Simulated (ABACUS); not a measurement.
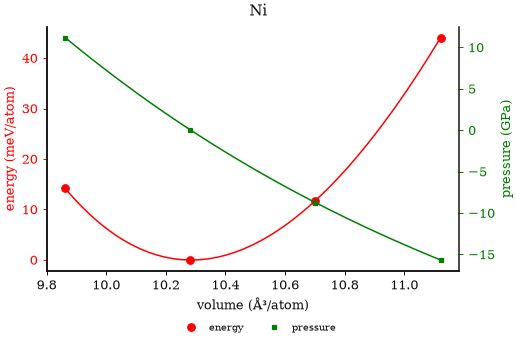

The picture above shows the energy and pressure against volume for Ni, space group Fm-3m (No. 225).

Cell as given: a = 2.457 Å, b = 2.457 Å, c = 2.457 Å, α = 60.00°, β = 60.00°, γ = 60.00°; 1 atom.

Calculation (ABACUS 3.10.1): DFT in plane waves or numerical atomic orbitals with pseudopotentials, collinear spins; energies at scaled volumes of the given cell, shape and fractions fixed, counted from the fit's minimum, third-order Birch-Murnaghan fit. Level: SOGGA, collinear spin.

k mesh 10×10×10; occupations Fermi–Dirac; smearing width 0.05 eV; potentials PseudoDojo NC SR 0.4.1 PBEsol standard; wave cutoff 1333 eV; density cutoff 5333 eV; program settings basis pw.

Q: Give the fitted equation-of-state parameters.

A: A third-order Birch–Murnaghan fit gives V0 = 10.29 Å³/atom, B0 = 241 GPa and B′ = 4.8.

Q: Read off the course of the pressure.

A: It falls from 11.18 GPa at volume 9.86 Å³/atom to −15.67 GPa at 11.12 Å³/atom, and changes sign near 10.28 Å³/atom.

Run times: 4 of the runs behind this (SOGGA equation of state) took 6.8 to 7.3 s of wall time each, on 4 MPI ranks of Intel Xeon Platinum 8488C (Sapphire Rapids). The hosts were shared with other jobs.
